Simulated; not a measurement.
# Match the bands to the compounds

MoSe₂ and WSe₂ in single layers of one structure, both calculated with the PBEsol functional and spin–orbit coupling. They differ in one element alone, Mo and W, which stand in one column of the periodic table. Each panel has its zero at its own valence-band top.

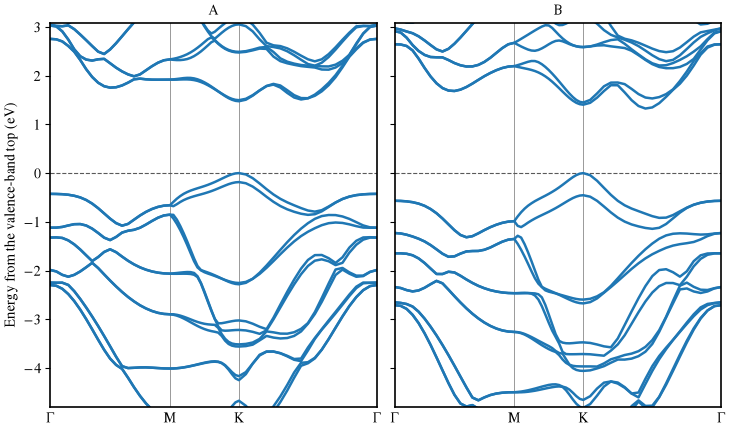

**Which panel shows which compound? The gap falls down the column in these runs.**

A is MoSe₂ and B is WSe₂.

| compound | a (Å) | gap on the path (eV) | kind | valence top | conduction bottom |
| --- | --- | --- | --- | --- | --- |
| MoSe₂ | 3.27 | 1.48 | direct | K | K |
| WSe₂ | 3.27 | 1.33 | indirect | K | between K and Γ (about 45 % of the way from K) |

MoSe₂ is direct and WSe₂ is indirect. Spin–orbit coupling is included.

Wall times of the underlying runs (SCF, optical response and bands, PBEsol, spin-orbit, 3 atoms, k-mesh 9×9×1, cutoff 420 eV, dense mesh 21×21×1), all on 4 threads of AMD EPYC 9R45 (Zen 5), shared host:

| formula | wall time |
| --- | --- |
| MoSe2 | 1.8 min |
| WSe2 | 3.2 min |
